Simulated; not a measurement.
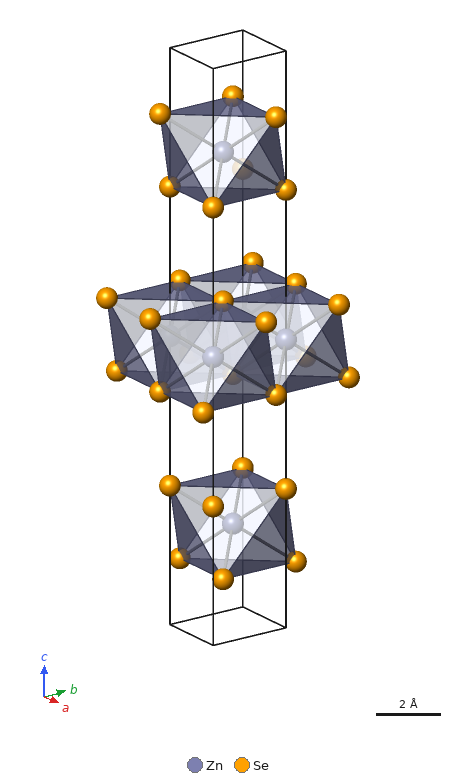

**Figure 1.** The input geometry (polyhedral view of the cell 3 times as large as that of the calculation, set on its symmetry axes, seen slightly off an axis; polyhedra are completed across the faces of the cell).

## ZnSe2: geometry relaxation (part 1 of 2)

- system: ZnSe2 (R-3m, 3 atoms in the cell)
- method: DFT PBE, scalar-relativistic, plane waves, PAW, no spin polarisation

The structure was made by a generator, so it may or may not be a known phase.

## The program's output
```
basis.fft_grid_basis auto: the FFT boxes are laid along the combinations [[1, 0, -1], [0, 1, -1], [0, 0, 1]] of the cell's own vectors, 3.701, 3.701 and 6.542 Å long. The dense box has 25×25×45 points. Along the cell's own vectors, as sized, it would have 45×45×45, 3.24 times as many. Of the 12 symmetry operations that the crystal satisfies within crystal.symmetry.tolerance (time reversal apart; of a slab, those that keep its plane) the dense box along the cell's own vectors carries 12, and the one as laid loses 8 of those. basis.fft_grid_basis: typed keeps the cell's own vectors: state it where this run's energies or levels are differenced outside the engine with another run's, or held beside a run that keeps those vectors.
Engine: dft, x86_64-unknown-linux-gnu
Pseudopotentials: kind: paw
Pseudopotential: Zn, paw, valence charge 12, recommended cutoff 420 eV (normal), Zn.paw
Pseudopotential: Se, paw, valence charge 16, recommended cutoff 420 eV (normal), Se.paw
Functional definition: PBE
  parameter kappa = 0.804
  parameter beta = 0.06672455060314922
  exchange = pbe_x(kappa = kappa, mu = beta*pi^2/3)
  correlation = pbe_c(beta = beta)
Crystal: 3 atoms, lattice volume = 73.368 Å³
Basis set: ecut = 420 eV, 1431 PW (Γ), FFT grids on a1−a3, a2−a3, a3, exchange–correlation on 50×50×90 points (8 copies of the dense FFT grid, shifted against one another)
Bands: 27, of which v1, the nominal top of the filled ones, is band 22 counted from 1 (21 counted from 0)
Symmetry: 12 space group operations
Space group: R-3m (ITA 166), of the structure as read, at distance tolerance 4.2e-5 Å
k-points: 32 of 216
Non-local potential: Zn, projectors of the file, l = 0: 2, l = 1: 2, l = 2: 3, l = 3: 1
Non-local potential: Se, projectors of the file, l = 0: 2, l = 1: 2, l = 2: 3, l = 3: 1
PAW form: soft (Blöchl's): semilocal exchange-correlation on the pseudo side does not see the compensation charge
PAW one-centre angular grid: Zn, 590 points (default); XC on 64 Gauss nodes
PAW one-centre angular grid: Se, 590 points (default); XC on 64 Gauss nodes
Initial density: superposition of atomic densities (neutral atoms: chi_scale 0, normalization atom), corrected by the library's trained network
Initial wavefunctions: pseudopotential atomic-orbital guess
Functional: x = pbe(κ = 0.804, μ = 0.2195149727645171), c = pbe(β = 0.06672455060314922)
SCF iter   1: F=—  HF=-14256.995505 eV  |F-HF|=—  |Δ(HF+E_count)|=         —  Δρ=2.85e-3  dr2=4.10e-3  ethr=1.77e-3  ⟨swp⟩=5.6  Hψ=3712  notcnv=0
preconditioner: auto → LDOS  [metal: Δε(μ)=0.052 eV  Ē_g=10.997 eV  σ=0.100 eV  W_gap=0.28  n_scr=22 (ndim 8)  ℏωp=21.2 eV  f_vac=0.118  D(μ)=2.84/eV (n_scr^D=28)  β→1.0]
SCF iter   2: F=—  HF=-14256.995986 eV  |F-HF|=—  |Δ(HF+E_count)|=   4.81e-4  Δρ=2.20e-3  dr2=2.04e-3  ethr=9.32e-6  ⟨swp⟩=2.0  Hψ=1491  notcnv=0
SCF iter   3: F=—  HF=-14256.995122 eV  |F-HF|=—  |Δ(HF+E_count)|=   8.64e-4  Δρ=1.11e-3  dr2=5.86e-4  ethr=4.63e-6  ⟨swp⟩=2.1  Hψ=1197  notcnv=0
SCF iter   4: F=—  HF=-14256.994929 eV  |F-HF|=—  |Δ(HF+E_count)|=   1.93e-4  Δρ=3.86e-4  dr2=6.54e-5  ethr=1.33e-6  ⟨swp⟩=2.0  Hψ=1029  notcnv=0
SCF iter   5: F=—  HF=-14256.994911 eV  |F-HF|=—  |Δ(HF+E_count)|=   1.81e-5  Δρ=8.46e-5  dr2=3.37e-6  ethr=1.49e-7  ⟨swp⟩=2.0  Hψ=1053  notcnv=0
SCF iter   6: F=-14256.994911 eV  HF=-14256.994911 eV  |F-HF|=3.16e-8  |Δ(HF+E_count)|=   1.76e-7  Δρ=1.26e-5  dr2=5.39e-8  ethr=2.27e-10  ⟨swp⟩=3.6  Hψ=3668  notcnv=0
SCF 1 converged in 6 iterations: F = -14256.994911 eV  dr2 = 5.39e-8
  greatest PAW one-centre occupation: 1.000 electrons in one spin orbital (limit 2), on the Se atom at site 2 (counted from 0), in its partial waves of l = 2
relax step   1: F+E_penalty+E_count = -14256.99491080 eV  Δ(F+E_penalty+E_count) = +0.000e0 eV  max|allowed force component| = 6.505e-1 eV/Å  Δτ_max = 0.0000 Å  P = +0.333 GPa  Ω = 73.368 Å³  (6 SCF iters, dr2 threshold 1.00e-7 eV, accepted)
Crystal: 3 atoms, lattice volume = 67.846 Å³
Basis set: ecut = 420 eV, 1299 PW (Γ), FFT grids on a1−a3, a2−a3, a3, exchange–correlation on 50×50×90 points (8 copies of the dense FFT grid, shifted against one another)
Initial density: handed on by an earlier stage of this run
Initial wavefunctions: those handed on with the density
iter 1 solved again at ethr=4.00e-4 eV; its pass at ethr=3.10e-3 eV (dr2=1.76e-1 eV) is discarded
SCF iter   1: F=—  HF=-14257.183030 eV  |F-HF|=—  |Δ(HF+E_count)|=         —  Δρ=1.14e-2  dr2=1.78e-1  ethr=4.00e-4  ⟨swp⟩=1.0  Hψ=4419  notcnv=0
preconditioner: auto → LDOS  [metal: Δε(μ)=0.062 eV  Ē_g=11.086 eV  σ=0.100 eV  W_gap=0.33  n_scr=22 (ndim 8)  ℏωp=22.1 eV  f_vac=0.031  D(μ)=2.64/eV (n_scr^D=22)  β→1.0]
SCF iter   2: F=—  HF=-14257.157461 eV  |F-HF|=—  |Δ(HF+E_count)|=   2.56e-2  Δρ=8.56e-3  dr2=7.87e-2  ethr=4.00e-4  ⟨swp⟩=3.0  Hψ=1719  notcnv=0
SCF iter   3: F=—  HF=-14257.139338 eV  |F-HF|=—  |Δ(HF+E_count)|=   1.81e-2  Δρ=1.38e-3  dr2=2.39e-3  ethr=1.79e-4  ⟨swp⟩=2.4  Hψ=1738  notcnv=0  defer=20
SCF iter   4: F=—  HF=-14257.138925 eV  |F-HF|=—  |Δ(HF+E_count)|=   4.13e-4  Δρ=1.48e-3  dr2=1.04e-3  ethr=5.43e-6  ⟨swp⟩=2.0  Hψ=1151  notcnv=0  defer=20
SCF iter   5: F=—  HF=-14257.138617 eV  |F-HF|=—  |Δ(HF+E_count)|=   3.08e-4  Δρ=2.82e-4  dr2=4.51e-5  ethr=2.37e-6  ⟨swp⟩=2.0  Hψ=1061  notcnv=0  defer=20
SCF iter   6: F=—  HF=-14257.138633 eV  |F-HF|=—  |Δ(HF+E_count)|=   1.60e-5  Δρ=5.65e-5  dr2=1.27e-6  ethr=1.03e-7  ⟨swp⟩=2.0  Hψ=1152  notcnv=0  defer=20
SCF iter   7: F=-14257.138632 eV  HF=-14257.138633 eV  |F-HF|=3.74e-7  |Δ(HF+E_count)|=   1.35e-7  Δρ=2.19e-5  dr2=2.81e-7  ethr=6.82e-10  ⟨swp⟩=7.9  Hψ=4285  notcnv=0
SCF 2 converged in 7 iterations: F = -14257.138632 eV  dr2 = 2.81e-7
relax step   2: F+E_penalty+E_count = -14257.13863229 eV  Δ(F+E_penalty+E_count) = -1.437e-1 eV  max|allowed force component| = 2.144e-2 eV/Å  Δτ_max = 0.1909 Å  P = -1.317 GPa  Ω = 67.846 Å³  energy of the carried Pulay correction = +1.371e-3 eV  (7 SCF iters, dr2 threshold 3.00e-7 eV, accepted)
Crystal: 3 atoms, lattice volume = 63.682 Å³
Basis set: ecut = 420 eV, 1213 PW (Γ), FFT grids on a1−a3, a2−a3, a3, exchange–correlation on 50×50×90 points (8 copies of the dense FFT grid, shifted against one another)
iter 1 solved again at ethr=1.11e-4 eV; its pass at ethr=3.10e-3 eV (dr2=4.90e-2 eV) is discarded
SCF iter   1: F=—  HF=-14257.215131 eV  |F-HF|=—  |Δ(HF+E_count)|=         —  Δρ=7.24e-3  dr2=4.88e-2  ethr=1.11e-4  ⟨swp⟩=2.0  Hψ=5333  notcnv=0
preconditioner: auto → LDOS  [metal: Δε(μ)=0.017 eV  Ē_g=11.128 eV  σ=0.100 eV  W_gap=0.10  n_scr=22 (ndim 8)  ℏωp=22.8 eV  f_vac=0.016  D(μ)=3.02/eV (n_scr^D=28)  β→1.0]
SCF iter   2: F=—  HF=-14257.206536 eV  |F-HF|=—  |Δ(HF+E_count)|=   8.59e-3  Δρ=4.42e-3  dr2=1.73e-2  ethr=1.11e-4  ⟨swp⟩=2.2  Hψ=1734  notcnv=0
SCF iter   3: F=—  HF=-14257.202247 eV  |F-HF|=—  |Δ(HF+E_count)|=   4.29e-3  Δρ=6.93e-4  dr2=8.29e-4  ethr=3.93e-5  ⟨swp⟩=2.9  Hψ=1866  notcnv=0  defer=6
SCF iter   4: F=—  HF=-14257.202154 eV  |F-HF|=—  |Δ(HF+E_count)|=   9.33e-5  Δρ=8.63e-4  dr2=3.32e-4  ethr=1.88e-6  ⟨swp⟩=2.1  Hψ=1227  notcnv=0  defer=6
SCF iter   5: F=—  HF=-14257.202046 eV  |F-HF|=—  |Δ(HF+E_count)|=   1.08e-4  Δρ=1.49e-4  dr2=1.19e-5  ethr=7.55e-7  ⟨swp⟩=2.2  Hψ=1235  notcnv=0  defer=6
SCF iter   6: F=—  HF=-14257.202053 eV  |F-HF|=—  |Δ(HF+E_count)|=   6.59e-6  Δρ=4.93e-5  dr2=8.71e-7  ethr=2.71e-8  ⟨swp⟩=2.2  Hψ=1524  notcnv=0  defer=6
SCF iter   7: F=-14257.202053 eV  HF=-14257.202053 eV  |F-HF|=2.01e-7  |Δ(HF+E_count)|=   2.47e-7  Δρ=1.73e-5  dr2=1.77e-7  ethr=6.82e-10  ⟨swp⟩=7.8  Hψ=4818  notcnv=0
SCF 3 converged in 7 iterations: F = -14257.202053 eV  dr2 = 1.77e-7
relax step   3: F+E_penalty+E_count = -14257.20205259 eV  Δ(F+E_penalty+E_count) = -6.342e-2 eV  max|allowed force component| = 7.121e-2 eV/Å  Δτ_max = 0.0916 Å  P = -0.003 GPa  Ω = 63.682 Å³  energy of the carried Pulay correction = +2.478e-3 eV  (7 SCF iters, dr2 threshold 3.00e-7 eV, accepted)
Crystal: 3 atoms, lattice volume = 61.661 Å³
Basis set: ecut = 420 eV, 1201 PW (Γ), FFT grids on a1−a3, a2−a3, a3, exchange–correlation on 50×50×90 points (8 copies of the dense FFT grid, shifted against one another)
iter 1 solved again at ethr=4.36e-5 eV; its pass at ethr=3.10e-3 eV (dr2=1.92e-2 eV) is discarded
SCF iter   1: F=—  HF=-14257.296726 eV  |F-HF|=—  |Δ(HF+E_count)|=         —  Δρ=5.95e-3  dr2=1.86e-2  ethr=4.36e-5  ⟨swp⟩=2.2  Hψ=6012  notcnv=0
preconditioner: auto → LDOS  [metal: Δε(μ)=0.058 eV  Ē_g=11.124 eV  σ=0.100 eV  W_gap=0.30  n_scr=22 (ndim 8)  ℏωp=23.2 eV  f_vac=0.012  D(μ)=1.47/eV (n_scr^D=8)  β→1.0]
SCF iter   2: F=—  HF=-14257.296484 eV  |F-HF|=—  |Δ(HF+E_count)|=   2.42e-4  Δρ=3.74e-3  dr2=1.42e-2  ethr=4.22e-5  ⟨swp⟩=2.7  Hψ=1770  notcnv=0
SCF iter   3: F=—  HF=-14257.292465 eV  |F-HF|=—  |Δ(HF+E_count)|=   4.02e-3  Δρ=5.75e-4  dr2=2.63e-4  ethr=3.23e-5  ⟨swp⟩=2.0  Hψ=1499  notcnv=0  defer=2
SCF iter   4: F=—  HF=-14257.292404 eV  |F-HF|=—  |Δ(HF+E_count)|=   6.08e-5  Δρ=1.68e-4  dr2=9.75e-6  ethr=5.98e-7  ⟨swp⟩=2.7  Hψ=1643  notcnv=0  defer=2
SCF iter   5: F=—  HF=-14257.292409 eV  |F-HF|=—  |Δ(HF+E_count)|=   5.15e-6  Δρ=8.96e-5  dr2=4.85e-6  ethr=2.22e-8  ⟨swp⟩=3.0  Hψ=1786  notcnv=0  defer=2
SCF iter   6: F=—  HF=-14257.292407 eV  |F-HF|=—  |Δ(HF+E_count)|=   1.87e-6  Δρ=3.68e-5  dr2=5.58e-7  ethr=1.10e-8  ⟨swp⟩=3.1  Hψ=1370  notcnv=0  defer=2
SCF iter   7: F=-14257.292407 eV  HF=-14257.292407 eV  |F-HF|=1.36e-8  |Δ(HF+E_count)|=   6.62e-8  Δρ=7.73e-6  dr2=2.21e-8  ethr=6.82e-10  ⟨swp⟩=9.1  Hψ=5291  notcnv=0
SCF 4 converged in 7 iterations: F = -14257.292407 eV  dr2 = 2.21e-8
relax step   4: F+E_penalty+E_count = -14257.29240701 eV  Δ(F+E_penalty+E_count) = -9.035e-2 eV  max|allowed force component| = 1.047e-1 eV/Å  Δτ_max = 0.0674 Å  P = +0.622 GPa  Ω = 61.661 Å³  energy of the carried Pulay correction = +3.040e-3 eV  (7 SCF iters, dr2 threshold 3.00e-7 eV, accepted)
Crystal: 3 atoms, lattice volume = 60.038 Å³
Basis set: ecut = 420 eV, 1181 PW (Γ), FFT grids on a1−a3, a2−a3, a3, exchange–correlation on 50×50×90 points (8 copies of the dense FFT grid, shifted against one another)
iter 1 solved again at ethr=3.13e-5 eV; its pass at ethr=3.10e-3 eV (dr2=1.38e-2 eV) is discarded
SCF iter   1: F=—  HF=-14257.324594 eV  |F-HF|=—  |Δ(HF+E_count)|=         —  Δρ=4.58e-3  dr2=1.39e-2  ethr=3.13e-5  ⟨swp⟩=2.6  Hψ=6509  notcnv=0
preconditioner: auto → LDOS  [metal: Δε(μ)=0.074 eV  Ē_g=11.191 eV  σ=0.100 eV  W_gap=0.38  n_scr=22 (ndim 8)  ℏωp=23.5 eV  f_vac=0.012  D(μ)=1.05/eV (n_scr^D=2)  β→1.0]
SCF iter   2: F=—  HF=-14257.326469 eV  |F-HF|=—  |Δ(HF+E_count)|=   1.87e-3  Δρ=3.54e-3  dr2=1.49e-2  ethr=3.13e-5  ⟨swp⟩=3.1  Hψ=2085  notcnv=0
SCF iter   3: F=—  HF=-14257.322044 eV  |F-HF|=—  |Δ(HF+E_count)|=   4.43e-3  Δρ=4.76e-4  dr2=1.35e-4  ethr=3.13e-5  ⟨swp⟩=2.5  Hψ=1646  notcnv=0  defer=6
SCF iter   4: F=—  HF=-14257.322027 eV  |F-HF|=—  |Δ(HF+E_count)|=   1.70e-5  Δρ=1.57e-4  dr2=8.14e-6  ethr=3.08e-7  ⟨swp⟩=3.0  Hψ=1924  notcnv=0  defer=6
SCF iter   5: F=—  HF=-14257.322027 eV  |F-HF|=—  |Δ(HF+E_count)|=   3.74e-7  Δρ=3.51e-5  dr2=1.04e-6  ethr=1.85e-8  ⟨swp⟩=3.7  Hψ=1903  notcnv=0  defer=6
SCF iter   6: F=—  HF=-14257.322027 eV  |F-HF|=—  |Δ(HF+E_count)|=   1.67e-7  Δρ=4.08e-5  dr2=5.76e-7  ethr=6.82e-10  ⟨swp⟩=10.6  Hψ=5813  notcnv=0
SCF iter   7: F=-14257.322027 eV  HF=-14257.322027 eV  |F-HF|=1.73e-7  |Δ(HF+E_count)|=   1.68e-7  Δρ=1.92e-5  dr2=1.22e-7  ethr=6.82e-10  ⟨swp⟩=5.0  Hψ=3941  notcnv=0
SCF 5 converged in 7 iterations: F = -14257.322027 eV  dr2 = 1.22e-7
relax step   5: F+E_penalty+E_count = -14257.32202681 eV  Δ(F+E_penalty+E_count) = -2.962e-2 eV  max|allowed force component| = 2.861e-1 eV/Å  Δτ_max = 0.0655 Å  P = +1.959 GPa  Ω = 60.038 Å³  energy of the carried Pulay correction = +3.504e-3 eV  (7 SCF iters, dr2 threshold 3.00e-7 eV, accepted)
Crystal: 3 atoms, lattice volume = 63.638 Å³
Basis set: ecut = 420 eV, 1241 PW (Γ), FFT grids on a1−a3, a2−a3, a3, exchange–correlation on 50×50×90 points (8 copies of the dense FFT grid, shifted against one another)
iter 1 solved again at ethr=8.89e-5 eV; its pass at ethr=3.10e-3 eV (dr2=3.91e-2 eV) is discarded
SCF iter   1: F=—  HF=-14257.350231 eV  |F-HF|=—  |Δ(HF+E_count)|=         —  Δρ=4.94e-3  dr2=4.06e-2  ethr=8.89e-5  ⟨swp⟩=2.0  Hψ=5965  notcnv=0
preconditioner: auto → LDOS  [insulator: Δε(μ)=0.206 eV  Ē_g=10.899 eV  σ=0.100 eV  W_gap=0.56  n_scr=22 (ndim 8)  ℏωp=22.8 eV  f_vac=0.029  D(μ)=1.42/eV (n_scr^D=8)  ε∞_Penn≈5.4  β→1.0]
SCF iter   2: F=—  HF=-14257.351050 eV  |F-HF|=—  |Δ(HF+E_count)|=   8.19e-4  Δρ=4.75e-3  dr2=3.89e-2  ethr=8.89e-5  ⟨swp⟩=3.3  Hψ=1882  notcnv=0
SCF iter   3: F=—  HF=-14257.340210 eV  |F-HF|=—  |Δ(HF+E_count)|=   1.08e-2  Δρ=6.62e-4  dr2=1.79e-4  ethr=8.84e-5  ⟨swp⟩=3.6  Hψ=1981  notcnv=0  defer=7
SCF iter   4: F=—  HF=-14257.340185 eV  |F-HF|=—  |Δ(HF+E_count)|=   2.55e-5  Δρ=6.40e-4  dr2=1.52e-4  ethr=4.07e-7  ⟨swp⟩=3.1  Hψ=1955  notcnv=0  defer=7
SCF iter   5: F=—  HF=-14257.340134 eV  |F-HF|=—  |Δ(HF+E_count)|=   5.08e-5  Δρ=2.53e-4  dr2=2.60e-5  ethr=3.46e-7  ⟨swp⟩=3.1  Hψ=1209  notcnv=0  defer=7
SCF iter   6: F=—  HF=-14257.340123 eV  |F-HF|=—  |Δ(HF+E_count)|=   1.05e-5  Δρ=4.62e-5  dr2=8.61e-7  ethr=5.91e-8  ⟨swp⟩=3.0  Hψ=1354  notcnv=0  defer=7
SCF iter   7: F=-14257.340123 eV  HF=-14257.340123 eV  |F-HF|=8.55e-9  |Δ(HF+E_count)|=   4.14e-7  Δρ=3.49e-6  dr2=5.72e-9  ethr=6.82e-10  ⟨swp⟩=10.2  Hψ=5650  notcnv=0
SCF 6 converged in 7 iterations: F = -14257.340123 eV  dr2 = 5.72e-9
relax step   6: F+E_penalty+E_count = -14257.34012286 eV  Δ(F+E_penalty+E_count) = -1.810e-2 eV  max|allowed force component| = 1.069e-1 eV/Å  Δτ_max = 0.0853 Å  P = -0.789 GPa  Ω = 63.638 Å³  energy of the carried Pulay correction = +2.490e-3 eV  (7 SCF iters, dr2 threshold 3.00e-7 eV, accepted)
Crystal: 3 atoms, lattice volume = 62.252 Å³
Basis set: ecut = 420 eV, 1235 PW (Γ), FFT grids on a1−a3, a2−a3, a3, exchange–correlation on 50×50×90 points (8 copies of the dense FFT grid, shifted against one another)
iter 1 solved again at ethr=1.27e-5 eV; its pass at ethr=3.10e-3 eV (dr2=5.59e-3 eV) is discarded
SCF iter   1: F=—  HF=-14257.348160 eV  |F-HF|=—  |Δ(HF+E_count)|=         —  Δρ=1.82e-3  dr2=5.37e-3  ethr=1.27e-5  ⟨swp⟩=2.7  Hψ=5765  notcnv=0
preconditioner: auto → LDOS  [metal: Δε(μ)=0.063 eV  Ē_g=11.076 eV  σ=0.100 eV  W_gap=0.32  n_scr=22 (ndim 8)  ℏωp=23.1 eV  f_vac=0.020  D(μ)=1.20/eV (n_scr^D=2)  β→1.0]
SCF iter   2: F=—  HF=-14257.348450 eV  |F-HF|=—  |Δ(HF+E_count)|=   2.90e-4  Δρ=1.79e-3  dr2=5.81e-3  ethr=1.22e-5  ⟨swp⟩=2.0  Hψ=1729  notcnv=0
SCF iter   3: F=—  HF=-14257.346846 eV  |F-HF|=—  |Δ(HF+E_count)|=   1.60e-3  Δρ=2.86e-4  dr2=5.43e-5  ethr=1.22e-5  ⟨swp⟩=2.7  Hψ=1477  notcnv=0
SCF iter   4: F=—  HF=-14257.346837 eV  |F-HF|=—  |Δ(HF+E_count)|=   9.06e-6  Δρ=2.27e-4  dr2=1.75e-5  ethr=1.23e-7  ⟨swp⟩=3.0  Hψ=1865  notcnv=0
SCF iter   5: F=—  HF=-14257.346827 eV  |F-HF|=—  |Δ(HF+E_count)|=   1.02e-5  Δρ=2.21e-5  dr2=2.41e-7  ethr=6.82e-10  ⟨swp⟩=9.1  Hψ=6753  notcnv=0
SCF iter   6: F=-14257.346827 eV  HF=-14257.346827 eV  |F-HF|=1.37e-7  |Δ(HF+E_count)|=   5.70e-8  Δρ=1.25e-5  dr2=7.12e-8  ethr=5.49e-10  ⟨swp⟩=8.1  Hψ=4904  notcnv=0
SCF 7 converged in 6 iterations: F = -14257.346827 eV  dr2 = 7.12e-8
```

Timing: the PBE cell relaxation behind this (3 atoms in its input) needed 34 s of wall time on one thread of Intel Xeon at 2.7 GHz, with a peak memory of 0.41 GiB. The command was `dft run input.yaml --threads 1 --pin off --max-ram 2560MiB --backend cpu --events-out ev --progress --plain --runs-dir out`. The host was shared, so the time is rough. The program was a development build.
